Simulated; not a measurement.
# Br vacancy in SrBr₂: how the atoms around it move

A Br vacancy in SrBr₂, a crystal with space group Pnma: neutral, in a supercell of 71 atoms whose total spin moment was set to 1 μB. The atoms were relaxed with PBEsol.

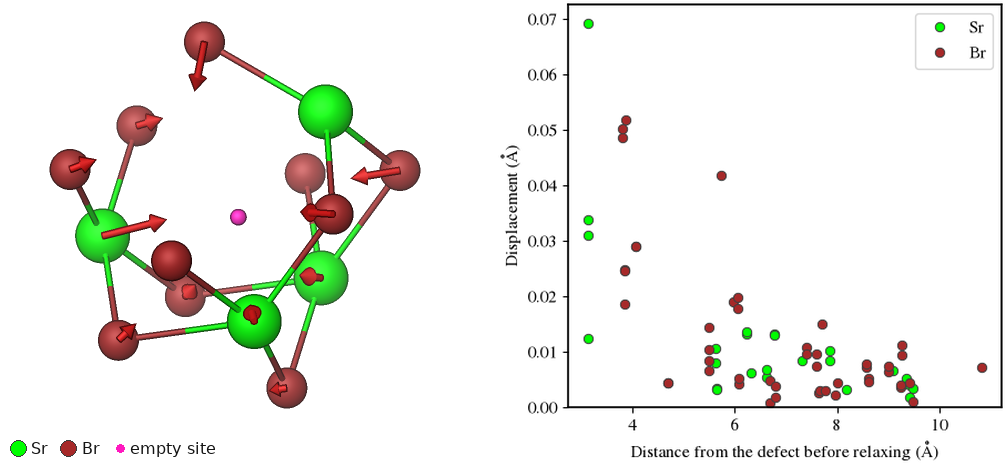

Left: the surroundings of the defect before relaxing, with arrows 22 times as long as the displacements. Right: how far each atom moves.

The nearest neighbours of the empty site are four Sr. Their distance from it shrinks from 3.12 to 3.09 Å on average. They don't all do so alike: afterwards they lie between 3.05 and 3.12 Å away. The largest displacement is 0.07 Å; beyond 5.6 Å, half the shortest distance between a defect and its periodic image, no atom moves by more than 0.05 Å.

Measured cost: 5.2 min on 4 threads of Arm Neoverse V2, shared host (relaxation of atoms, PBEsol, spin-polarised, Sr24Br47, 71 atoms, k-mesh 1×1×1, cutoff 420 eV).
